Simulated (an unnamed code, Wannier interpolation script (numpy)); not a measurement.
# TiRh: cost and accuracy of the Hall conductivities

Aim: repeat the whole chain for TiRh with tighter settings, and see what each step buys.

Program: the unnamed code. Level of theory: PBE, plane waves, spinors with spin–orbit coupling; Wannier interpolation. Results are calculated unless marked as measured.

## 1. Set-up

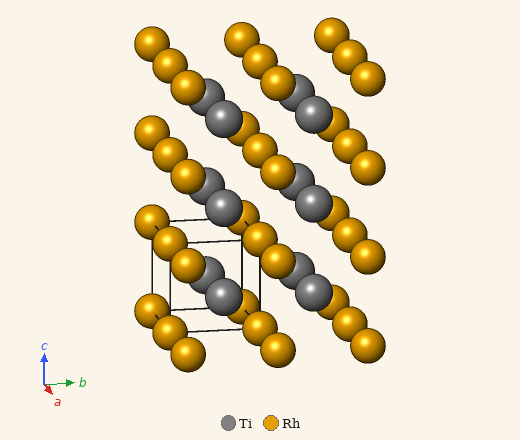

The starting structure, seen slightly off an axis (titanium grey, rhodium orange). 2×2×3 cells are drawn. Some periodic images of atoms are drawn too.

The cell is taken from the Materials Project. The cell comes from a database of computed structures and need not be a phase that has been made.

## 2. Self-consistent run, the unnamed code

A spin Hall current needs spin–orbit coupling here, so the states are spinors from the start. The run fixes the density and the energy scale for the windows of the Wannier step. A path through the zone is solved too, as a test for the model.

input.yaml

```yaml
crystal:
  lattice:
    - [3.115202, 0.0, 0.0]
    - [0.0, 3.115202, 0.0]
    - [0.0, 0.0, 3.115202]
  atoms:
    - { symbol: Ti, position: [0.5, 0.5, 0.5] }
    - { symbol: Rh, position: [0.0, 0.0, 0.0] }
kpoints:
  mp_grid: { grid: [6, 6, 6] }
  band_path:
    path:
      - [0.0, 0.0, 0.0]
      - [0.0, 0.5, 0.0]
      - [0.5, 0.5, 0.0]
      - [0.0, 0.0, 0.0]
      - [0.5, 0.5, 0.5]
      - [0.0, 0.5, 0.0]
    npoints: 15
scf:
  occupations: { method: fermi_dirac, width: 0.05 }
  n_extra_bands: 25
  max_iter: 120
hamiltonian:
  xc: pbe
magnetization:
  noncollinear: true
  spin_orbit: true
output:
  write_bands: true
  eigenvalues: true
checkpoint:
  write: ck
```

Command:

```sh
$ dft run input.yaml --threads 4 --pin off --max-ram 9216MiB --backend cpu --events-out ev --progress --plain --runs-dir out
```

Numbers of over 12 decimals in the logs are rounded to 6 here.

The program printed:

```text
scf.n_extra_bands = 25 over 29 filled bands (N_el = 29.0): the run solves 54 bands
Engine: dft, x86_64-unknown-linux-gnu
Pseudopotentials: kind: paw_fr
Pseudopotential: Ti, paw_fr, valence charge 12, recommended cutoff 420 eV (normal), Ti.paw#standard-fr
Pseudopotential: Rh, paw_fr, valence charge 17, recommended cutoff 420 eV (normal), Rh.paw#standard-fr
Functional definition: PBE
[...]
k-point 0: bands = [... 25 lower, 15.9290, 16.1405, 16.1405, 19.0880, 19.0880, 19.0880, 19.0880, 20.6898, ... 21 higher]
  k-point 1: bands = [... 25 lower, 15.9387, 16.1886, 16.1886, 18.6962, 18.6962, 19.2202, 19.2202, 19.9940, ... 21 higher]
  k-point 2: bands = [... 25 lower, 15.8358, 16.4739, 16.4739, 17.7924, 17.7924, 18.9711, 18.9711, 19.0402, ... 21 higher]
  k-point 19: bands = [... 25 lower, 16.5872, 16.5872, 16.5872, 17.5681, 17.5681, 17.5681, 17.5681, 20.6797, ... 21 higher]
[key lines of the parts left out:]
SCF converged after 11 iterations
Magnetization: |M| = 0.0000 μB,  M = (+0.0000, +0.0000, +0.0000) μB
Free energy (F): -8905.888330 eV
Fermi energy:    18.260143 eV
```

Elapsed: 4 s, on 4 threads of Intel Xeon 6975P-C (Granite Rapids), shared host; peak memory 0.56 GiB; 12 s of CPU time.

Read from the output:

```
Fermi energy : 18.26 eV
```

The run, held to time reversal, converged; its Fermi energy lies at 18.26 eV on this program's zero.

## 3. The Wannier set

Hall sums need up to millions of k-points, far too many to solve directly. Wannier functions carry the Hamiltonian from a coarse mesh to any point. States in the frozen window are kept exactly on the mesh, and the wide outer window gives the s and p orbitals states to project on.

Trial orbitals: Ti 4s, Ti 4p, Ti 3d, Rh 5s, Rh 5p and Rh 4d (36 spinor functions). The windows are counted from the Fermi energy of the run before: outer to 40.7 eV above it, frozen to 2.0 eV.

input.yaml, the sections that differ from step 2:

```yaml
kpoints:
  mp_grid: { grid: [6, 6, 6] }
checkpoint:
  read: ck
output:
  wannier:
    kmesh: [4, 4, 4]
    projections:
      - { species: Ti, l: s, shell: 4 }
      - { species: Ti, l: p, shell: 4 }
      - { species: Ti, l: d, shell: 3 }
      - { species: Rh, l: s, shell: 5 }
      - { species: Rh, l: p, shell: 5 }
      - { species: Rh, l: d, shell: 4 }
    seedname: w
    disentanglement:
      window: [10.72, 58.96]
      frozen_window: [10.72, 20.26]
      conv_tol: 1.0e-07
      mix: 1.0
    minimise: true
    conv_tol: 1.0e-05
    max_iter: 1500
    write_tb: true
# crystal, scf, hamiltonian, magnetization: as in step 2
```

The program printed:

```text
Ti: the file doesn't list 4p, so it is added from the neutral free atom; the dataset's partial waves leave at most 2.0e-3 of an orbital's norm unspanned inside its sphere
Rh: the file doesn't list 5p, so it is added from the neutral free atom; the dataset's partial waves leave at most 1.1e-4 of an orbital's norm unspanned inside its sphere
[...]
Crystal: 2 atoms, lattice volume = 30.231 Å³
[...]
k-point 2: bands = [... 25 lower, 15.8358, 16.4739, 16.4739, 17.7924, 17.7924, 18.9711, 18.9711, 19.0402, ... 21 higher]
  k-point 19: bands = [... 25 lower, 16.5872, 16.5872, 16.5872, 17.5681, 17.5681, 17.5681, 17.5681, 20.6797, ... 21 higher]
Wannier search: line search 1 of at most 1500: gauge-dependent spread (as the search counts it) 16.7343230 Å², largest recent change 6.9e0 Å² and fall left 6.1e-2 Å² against conv_tol 1.0e-5 Å², 0 stops escaped
[key lines of the parts left out:]
SCF converged after 3 iterations
Magnetization: |M| = 0.0000 μB,  M = (+0.0000, +0.0000, +0.0000) μB
Free energy (F): -8905.888330 eV
Fermi energy:    18.260142 eV
```

Run time: 9.3 s. Hardware: 4 threads; peak memory 0.72 GiB.

Read from the output:

```yaml
gauge_invariant_spread: 27.01 Å²
total_spread: 32.62 Å²
line_searches_of_the_spread: 29
subspace_iterations: 51
mean_miss_of_frozen_states_between_mesh_points: 0.006034 eV
```

The run warns that some states missed the solver's threshold; the test on the path below shows whether that reached the model.

## 4. Interpolation on dense meshes

Now the model is summed over the zone. Several meshes show the convergence; the finer ones use the symmetry of the state to skip equivalent points.

A script picks the subspace from the projections, lowers the spread by a short descent, and takes spin and orbital operators from the orthonormalised projections. Pairs of states closer than 0.02 eV are damped in the spin and orbital sums (the key broadening serves the optics alone). Meshes are rounded to multiples of the Wannier mesh, and the results are averaged over the point group, which imposes its zeros and equalities. The tops of the windows are set anew from the energies on the Wannier mesh. 

berry.in

```
seed = w
model = projections
fermi_energy = 18.26014
temperature = 300
threads = 4
electrons = 13
meshes = 24 24 24  52 52 52  80 80 80
reduce_mesh = true
outer_window = 10.72 58.19
frozen_window = 10.72 20.26
subspace_iterations = 15
spread_steps = 150
start = atomic
broadening = 0.2
bands_file = bands.tsv
path = 0 0 0  0 0.5 0  0.5 0.5 0  0 0 0  0.5 0.5 0.5  0 0.5 0
check_window = 1.5
```

Command:

```sh
$ python berry.py berry.in
```

The program printed:

```text
Wannier interpolation of Berry-phase quantities

 bands 88, functions 36, k-points 64 (4 4 4), neighbours 6
 states in the outer window: 64 to 70; frozen: 16 to 22
 subspace: Omega_I = 27.4601 A^2 after 15 iterations; least singular value of the projections 4.87e-02; spread descent 43 steps; share on the trial orbitals 0.9869
 total spread 44.2604 A^2
   n      centre (A)                     spread (A^2)
   1    1.5576    1.5576    1.5576     1.5387
   2    1.5576    1.5576    1.5576     1.5387
   3    1.5576    1.5576    1.5576     1.9259
   4    1.5576    1.5576    1.5576     1.9259
   5    1.5576    1.5576    1.5576     1.9260
   6    1.5576    1.5576    1.5576     1.9260
[...]
sums are averaged over 96 operations of the point group (48 with time reversal)
 Fermi level of the model for 13 electrons at 300 K: 18.3535 eV (+93 meV from the typed one)

 bands on the path within 1.5 eV of the Fermi level: miss against the run's own, r.m.s. 13.3 meV, largest 85 meV (1052 levels)
 model ready after 7 s

 anomalous Hall conductivity at the Fermi level (S/cm)
   mesh            T = 0: yz          zx          xy    |  T: yz          zx          xy       seconds   points summed
   24   24   24          0.0         0.0         0.0  |         0.0         0.0         0.0       8.1     13824
   52   52   52          0.0         0.0         0.0  |         0.0         0.0         0.0       3.4      5376
   80   80   80          0.0         0.0         0.0  |         0.0         0.0         0.0      10.8     18304
 mesh 24 24 24: spin Hall z:xy x:yz y:zx     345.0     345.0     345.0; orbital    2156.3    2156.3    2156.3; Nernst   0.000   0.000   0.000
 mesh 52 52 52: spin Hall z:xy x:yz y:zx     345.0     345.0     345.0; orbital    2137.8    2137.8    2137.8; Nernst   0.000   0.000   0.000
 mesh 80 80 80: spin Hall z:xy x:yz y:zx     345.2     345.2     345.2; orbital    2148.0    2148.0    2148.0; Nernst   0.000   0.000   0.000
 largest part removed by the averaging on the shifted mesh 24 24 24 (noise of model and mesh): ahc 0, shc 59, ohc 51

 at the Fermi level, T = 300 K: states below 13.000, density of states 2.919 /eV a cell
[...]
plasma energies xx yy zz (eV):    5.903    5.903    5.903
[...]
spin Hall conductivity ((hbar/e) S/cm); rows current, columns field
   x         0.0        0.0        0.0
             0.0        0.0      345.2
             0.0     -345.2        0.0
   y         0.0        0.0     -345.2
             0.0        0.0        0.0
           345.2        0.0        0.0
   z         0.0      345.2        0.0
          -345.2        0.0        0.0
             0.0        0.0        0.0
 orbital (atom-centred) Hall conductivity ((hbar/e) S/cm); rows current, columns field
   x         0.0        0.0        0.0
             0.0        0.0     2148.0
             0.0    -2148.0        0.0
   y         0.0        0.0    -2148.0
             0.0        0.0        0.0
          2148.0        0.0        0.0
   z         0.0     2148.0        0.0
         -2148.0        0.0        0.0
             0.0        0.0        0.0
[...]
done after 29 s
```

Run time: 29 s. Hardware: 4 threads; peak memory 0.32 GiB.

Counting electrons on the dense mesh moves the Fermi energy by +93 meV from the typed one; the mesh and smearing of the self-consistent run and the miss of the model all enter. All sums of the script use the moved value.

The model follows the run's bands within 1.5 eV of the Fermi energy to 13 meV r.m.s. and 85 meV at worst, inside the 50 and 400 meV that were set as limits.

On the meshes from coarse to fine the spin Hall component z:xy at 300 K reads 345, 345 and 345 (hbar/e) S/cm. The last step changes it by under 1 %, so at the Fermi energy the sum has settled for this model.

T = 300 K, mesh [80, 80, 80]. Table of spin Hall conductivity, z:xy = x:yz = y:zx by shift of the Fermi energy, zero at the neutral filling:

| shift of the Fermi energy (eV) | spin Hall conductivity, z:xy = x:yz = y:zx ((hbar/e) S/cm) |
| --- | --- |
| -1.50 | 35.9 |
| -1.25 | 27 |
| -1.00 | 38.7 |
| -0.75 | 50.6 |
| -0.50 | -26.9 |
| -0.25 | 296 |
| 0.00 | 345 |
| 0.25 | 352 |
| 0.50 | 27.2 |
| 0.75 | 292 |
| 1.00 | 74.3 |
| 1.25 | -54.3 |
| 1.50 | -59 |

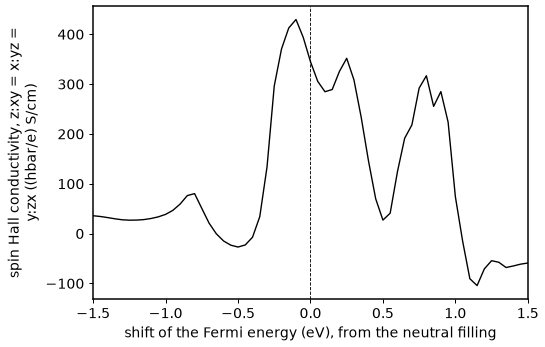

Spin Hall conductivity, z:xy = x:yz = y:zx against shift of the Fermi energy.

## 5. The state with spin–orbit coupling, the unnamed code

The chain is run anew with the self-consistent mesh, the Wannier mesh and the top of the frozen window raised together, so their effects aren't told apart.

input.yaml, the sections that differ from step 3:

```yaml
kpoints:
  mp_grid: { grid: [7, 7, 7] }
  band_path:
    path:
      - [0.0, 0.0, 0.0]
      - [0.0, 0.5, 0.0]
      - [0.5, 0.5, 0.0]
      - [0.0, 0.0, 0.0]
      - [0.5, 0.5, 0.5]
      - [0.0, 0.5, 0.0]
    npoints: 15
output:
  write_bands: true
  eigenvalues: true
checkpoint:
  write: ck
# crystal, scf, hamiltonian, magnetization: as in step 3
```

Command:

```sh
$ dft run input.yaml --threads 4 --pin off --max-ram 9216MiB --backend cpu --events-out ev --progress --plain --runs-dir out
```

The program printed:

```text
[...]
Crystal: 2 atoms, lattice volume = 30.231 Å³
Basis set: ecut = 420 eV, 619 PW (Γ)
Bands: 54, of which v1, the nominal top of the filled ones, is band 29 counted from 1 (28 counted from 0)
Symmetry: 48 space group operations + 48 with time reversal
[...]
k-points: 20 of 343
Projection manifold: j_resolved (fully-relativistic pseudo-atomic orbitals)
[...]
k-point 0: bands = [... 25 lower, 15.9307, 16.1432, 16.1432, 19.1388, 19.1388, 19.1388, 19.1388, 20.7655, ... 21 higher]
  k-point 1: bands = [... 25 lower, 15.9448, 16.1677, 16.1677, 18.8462, 18.8462, 19.2396, 19.2396, 20.2200, ... 21 higher]
  k-point 2: bands = [... 25 lower, 15.8624, 16.3781, 16.3781, 18.1179, 18.1179, 19.2831, 19.2831, 19.3641, ... 21 higher]
  k-point 19: bands = [... 25 lower, 16.3211, 16.4357, 16.4357, 17.8666, 17.8666, 17.9077, 17.9077, 20.6301, ... 21 higher]
[key lines of the parts left out:]
SCF converged after 10 iterations
Magnetization: |M| = 0.0000 μB,  M = (+0.0000, +0.0000, +0.0000) μB
Free energy (F): -8905.878244 eV
Fermi energy:    18.389400 eV
```

The job ended after 3.2 s (4 threads; peak memory 0.54 GiB; 11 s of CPU time).

Numbers from this step:

```yaml
fermi_energy: 18.39 eV
```

The run, held to time reversal, converged; its Fermi energy lies at 18.39 eV on this program's zero.

Against the run before, the free energy moves by 5.0 meV an atom.

## 6. Wannier functions

The Wannier step is made anew for this run.

Trial orbitals: Ti 4s, Ti 4p, Ti 3d, Rh 5s, Rh 5p and Rh 4d (36 spinor functions). The windows are counted from the Fermi energy of the run before: outer to 40.7 eV above it, frozen to 3.0 eV.

input.yaml, the sections that differ from step 5:

```yaml
kpoints:
  mp_grid: { grid: [7, 7, 7] }
checkpoint:
  read: ck
output:
  wannier:
    kmesh: [5, 5, 5]
    projections:
      - { species: Ti, l: s, shell: 4 }
      - { species: Ti, l: p, shell: 4 }
      - { species: Ti, l: d, shell: 3 }
      - { species: Rh, l: s, shell: 5 }
      - { species: Rh, l: p, shell: 5 }
      - { species: Rh, l: d, shell: 4 }
    seedname: w
    disentanglement: { window: [10.72, 59.08], frozen_window: [10.72, 21.39] }
# crystal, scf, hamiltonian, magnetization: as in step 5
```

The program printed:

```text
[...]
Crystal: 2 atoms, lattice volume = 30.231 Å³
Basis set: ecut = 420 eV, 619 PW (Γ)
Bands: 54, of which v1, the nominal top of the filled ones, is band 29 counted from 1 (28 counted from 0)
Symmetry: 48 space group operations + 48 with time reversal
[...]
k-points: 20 of 343
Projection manifold: j_resolved (fully-relativistic pseudo-atomic orbitals)
[...]
k-point 0: bands = [... 25 lower, 15.9306, 16.1432, 16.1432, 19.1388, 19.1388, 19.1388, 19.1388, 20.7655, ... 21 higher]
  k-point 1: bands = [... 25 lower, 15.9448, 16.1676, 16.1676, 18.8462, 18.8462, 19.2397, 19.2397, 20.2200, ... 21 higher]
  k-point 2: bands = [... 25 lower, 15.8624, 16.3781, 16.3781, 18.1179, 18.1179, 19.2831, 19.2831, 19.3641, ... 21 higher]
  k-point 19: bands = [... 25 lower, 16.3211, 16.4357, 16.4357, 17.8666, 17.8666, 17.9076, 17.9076, 20.6301, ... 21 higher]
[key lines of the parts left out:]
SCF converged after 3 iterations
Magnetization: |M| = 0.0000 μB,  M = (+0.0000, +0.0000, +0.0000) μB
Free energy (F): -8905.878244 eV
Fermi energy:    18.389409 eV
```

Elapsed: 9.3 s, on 4 threads; peak memory 1 GiB.

The run warns that some states missed the solver's threshold; the test on the path below shows whether that reached the model.

The run wrote the overlaps, projections and energies for the next step.

## 7. Interpolation on dense meshes

The script again builds its own model from the overlaps and sums it.

berry.in

```
seed = w
model = projections
fermi_energy = 18.38940
temperature = 300
threads = 4
electrons = 13
meshes = 25 25 25  55 55 55  80 80 80
reduce_mesh = true
outer_window = 10.72 58.28
frozen_window = 10.72 21.39
subspace_iterations = 15
spread_steps = 150
start = atomic
l_leaves_out = 2 5  # p shells of the metals
broadening = 0.2
bands_file = bands.tsv
path = 0 0 0  0 0.5 0  0.5 0.5 0  0 0 0  0.5 0.5 0.5  0 0.5 0
check_window = 1.5
```

Command:

```sh
$ python berry.py berry.in
```

The program printed:

```text
Wannier interpolation of Berry-phase quantities

 bands 86, functions 36, k-points 125 (5 5 5), neighbours 6
 states in the outer window: 64 to 68; frozen: 20 to 22
 subspace: Omega_I = 28.4381 A^2 after 15 iterations; least singular value of the projections 4.56e-02; spread descent 49 steps; share on the trial orbitals 0.9885
 total spread 46.1491 A^2
   n      centre (A)                     spread (A^2)
   1    1.5576    1.5576    1.5576     1.5184
   2    1.5576    1.5576    1.5576     1.5184
   3    1.5576    1.5576    1.5576     2.0440
   4    1.5576    1.5576    1.5576     2.0440
   5    1.5576    1.5576    1.5576     2.0441
   6    1.5576    1.5576    1.5576     2.0441
[...]
sums are averaged over 96 operations of the point group (48 with time reversal)
 Fermi level of the model for 13 electrons at 300 K: 18.3824 eV (-7 meV from the typed one)

 bands on the path within 1.5 eV of the Fermi level: miss against the run's own, r.m.s. 20.9 meV, largest 100 meV (1024 levels)
 model ready after 14 s

 anomalous Hall conductivity at the Fermi level (S/cm)
   mesh            T = 0: yz          zx          xy    |  T: yz          zx          xy       seconds   points summed
   25   25   25          0.0         0.0         0.0  |         0.0         0.0         0.0      10.2     15625
   55   55   55          0.0         0.0         0.0  |         0.0         0.0         0.0       4.7      7000
   80   80   80          0.0         0.0         0.0  |         0.0         0.0         0.0      13.5     20625
 mesh 25 25 25: spin Hall z:xy x:yz y:zx     402.3     402.3     402.3; orbital    1923.2    1923.2    1923.2; Nernst   0.000   0.000   0.000
 mesh 55 55 55: spin Hall z:xy x:yz y:zx     394.6     394.6     394.6; orbital    1929.0    1929.0    1929.0; Nernst   0.000   0.000   0.000
 mesh 80 80 80: spin Hall z:xy x:yz y:zx     395.5     395.5     395.5; orbital    1933.9    1933.9    1933.9; Nernst   0.000   0.000   0.000
 largest part removed by the averaging on the shifted mesh 25 25 25 (noise of model and mesh): ahc 0, shc 10, ohc 62

 at the Fermi level, T = 300 K: states below 13.000, density of states 2.839 /eV a cell
[...]
plasma energies xx yy zz (eV):    5.819    5.819    5.819
[...]
spin Hall conductivity ((hbar/e) S/cm); rows current, columns field
   x         0.0        0.0        0.0
             0.0        0.0      395.5
             0.0     -395.5        0.0
   y         0.0        0.0     -395.5
             0.0        0.0        0.0
           395.5        0.0        0.0
   z         0.0      395.5        0.0
          -395.5        0.0        0.0
             0.0        0.0        0.0
 orbital (atom-centred) Hall conductivity ((hbar/e) S/cm); rows current, columns field
   x         0.0        0.0        0.0
             0.0        0.0     1933.9
             0.0    -1933.9        0.0
   y         0.0        0.0    -1933.9
             0.0        0.0        0.0
          1933.9        0.0        0.0
   z         0.0     1933.9        0.0
         -1933.9        0.0        0.0
             0.0        0.0        0.0
[...]
done after 42 s
```

Elapsed: 42 s, on 4 threads; peak memory 0.57 GiB; 2.2 min of CPU time.

The model follows the run's bands within 1.5 eV of the Fermi energy to 21 meV r.m.s. and 100 meV at worst, inside the 50 and 400 meV that were set as limits.

On the meshes from coarse to fine the spin Hall component z:xy at 300 K reads 402, 395 and 396 (hbar/e) S/cm. The last step changes it by under 1 %, so at the Fermi energy the sum has settled for this model.

[end of part 1 of 2]

[Logs and program files are shortened in this print: banners, set-up blocks, solver, clock and traceback lines can be left out without a mark of their own.]

[Logs are printed without paths, hosts, clocks, repeated set-up lines and the standing remarks that a program may print on its own settings, such as how far it seeks lower states.]

[Hosts, paths, dates, database ids (printed as entryN), source tags and the programs' standing remarks are cut or masked in the printed files.]

[Where a cell is said to come from a database of computed structures, the database is the Materials Project.]

[Lattice constants of own cells that a recipe calls measured were typed without a cited source.]
